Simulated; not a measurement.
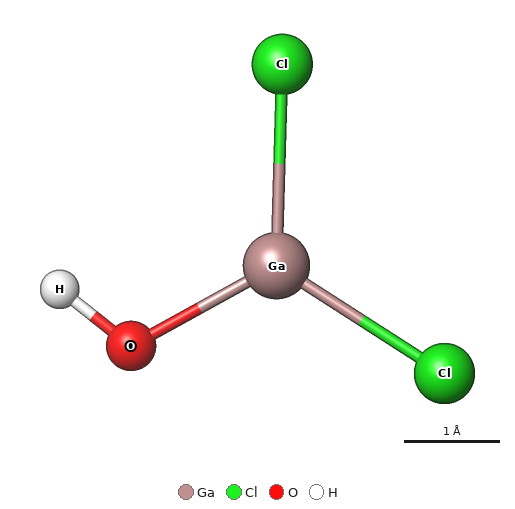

Fig. 1: The structure as given in the input (ball-and-stick view, seen on its broad side). Sticks mark near contacts. Bond lengths as drawn: Cl–Ga 2.11 to 2.12 Å, Ga–O 1.76 Å and H–O 0.96 Å.

**GaHCl$_{2}$O: frequency calculation**

The run: frequency calculation of GaHCl$_{2}$O. Method and program: RKS PBE0-D4/def2-TZVP.

The geometry comes from this level: PBE0-D4/def2-TZVP. Figures and captions count atoms from 1; the log counts them from 0 in places.

## The input
```yaml
crystal:
  periodic: [false, false, false]
  atoms:
    - {symbol: Ga, position_ang: [-0.493240, -1.700672, 0.988722]}
    - {symbol: Cl, position_ang: [-0.758858, -3.244582, -0.444646]}
    - {symbol: Cl, position_ang: [0.507928, -2.083561, 2.805241]}
    - {symbol: O, position_ang: [-1.105393, -0.074124, 0.683209]}
    - {symbol: H, position_ang: [-1.538737, 0.008917, -0.170538]}
basis:
  gaussian: {orbitals: def2-TZVP}
hamiltonian: {xc: pbe0, dispersion: d4}
phonons: {temperatures: {t_min: 298.15, t_max: 900, t_step: 200}}
```

Hardware: 4 CPU threads and a GPU, shared host.

Run as:
```bash
dft run in.yaml --threads 4 --pin off --events-out ev --progress --plain --max-ram 63488MiB --backend cuda --devices 0, --max-vram 37GiB
```

## Log
```
Functional definition: PBE0
  name "PBE0"
  cite "Adamo & Barone, J. Chem. Phys. 110, 6158 (1999) doi:10.1063/1.478522"
  cite "Perdew, Burke & Ernzerhof, Phys. Rev. Lett. 77, 3865 (1996) doi:10.1103/PhysRevLett.77.3865"
  parent pbe
  parameter a = 0.25
  parameter kappa = 0.804
  parameter beta = 0.06672455060314922
  exchange = (1 - a)*pbe_x(kappa = kappa, mu = beta*pi^2/3) + a*exact_x
  correlation = pbe_c(beta = beta)
1144 factors; their error is unknown
mean field evaluation 1: about -79468.7296 eV, gradient 6.2e1 eV
mean field evaluation 2: about -79442.3821 eV, gradient 1.3e2 eV
mean field evaluation 4: about -79474.6412 eV, gradient 8.4e0 eV
mean field evaluation 8: about -79475.0056 eV, gradient 2.3e-1 eV
mean field evaluation 16: about -79475.0056 eV, gradient 4.9e-5 eV
mean field -79475.00562881 eV, -2920.6525867651 hartree, gradient 4.9e-5 eV, S^2 0.000000; 0 other end points of the search recorded, 0 dependent functions left out
the calculation of the forces begins
reference -79475.00565596 eV, -2920.6525877627 hartree; 37, 37 occupied and 122, 122 virtual orbitals, 1144 factors
these checks for a lower state are left out or cut short: stability, starts, cluster_reference, orbital_swaps, neighbouring_geometries, increment
1144 factors; their error is unknown
mean field -79475.00559816 eV, -2920.6525856386 hartree, gradient 8.4e-7 eV, S^2 0.000000; 0 other end points of the search recorded, 0 dependent functions left out
[... from here on the field's lines of each further geometry are left out, up to the last ...]
the calculation of the forces begins
reference -79475.00552591 eV, -2920.6525829838 hartree; 37, 37 occupied and 122, 122 virtual orbitals, 1144 factors
these checks for a lower state are left out or cut short: stability, starts, cluster_reference, orbital_swaps, neighbouring_geometries, increment
1144 factors; their error is unknown
mean field evaluation 224: about -79475.0055 eV, gradient 2.6e-3 eV
mean field -79475.00550022 eV, -2920.6525820397 hartree, gradient 8.4e-7 eV, S^2 0.000000; 0 other end points of the search recorded, 0 dependent functions left out
the calculation of the forces begins
reference -79475.00552738 eV, -2920.6525830377 hartree; 37, 37 occupied and 122, 122 virtual orbitals, 1144 factors
Total energy: -79475.12205783 eV, -2920.6568654526 hartree
Atom 0 at    -0.493240    -1.700672     0.988722 Å, force    -0.000147     0.001078    -0.000077 eV/Å
Atom 1 at    -0.758858    -3.244582    -0.444646 Å, force     0.000460     0.000610    -0.000107 eV/Å
Atom 2 at     0.507928    -2.083561     2.805241 Å, force    -0.000658    -0.001089     0.000909 eV/Å
Atom 3 at    -1.105393    -0.074124     0.683209 Å, force     0.003402     0.001099    -0.002413 eV/Å
Atom 4 at    -1.538737     0.008917    -0.170538 Å, force    -0.003057    -0.001697     0.001688 eV/Å
Dipole moment:    -0.145114     0.079854    -0.255023 e Å
Vibrations: 123.78 161.28 161.53 363.88 404.46 466.18 728.69 869.57 3887.13 cm⁻¹, zero-point energy 0.444266 eV
```

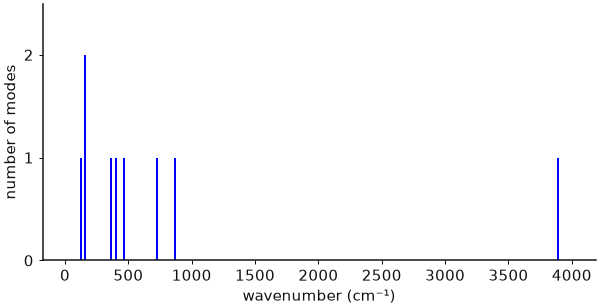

Fig. 2: Harmonic vibrational wavenumbers from the force constants; neighbouring modes closer than 17 cm⁻¹ are counted in one stick. 9 modes from 124 to 3887 cm⁻¹, none imaginary.

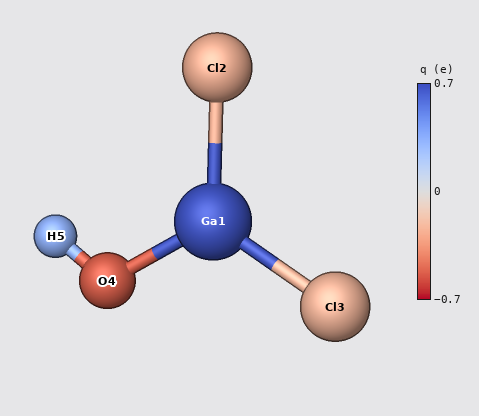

Fig. 3: Mulliken charges, as the colour of each atom (ball-and-stick view, seen at a tilt; atoms are numbered from 1 in the order of the input). By element: Ga +0.66, Cl −0.24 to −0.23, O −0.52 and H +0.33 e.

## Key numbers

```csv
quantity,value
outcome,converged
total energy,−79475.1221 eV
mean-field energy,−79475.0057 eV
dispersion energy,−0.1164 eV
largest force (length of the vector),0.004 eV/Å
dipole moment,1.46 D
wall time,14 s (CPU time 23 s)
peak memory,0.95 GiB
```

Hardware: one NVIDIA H100 GPU, with 4 threads of AMD EPYC 7R13. The machine and GPU were shared, and the program was a development build.
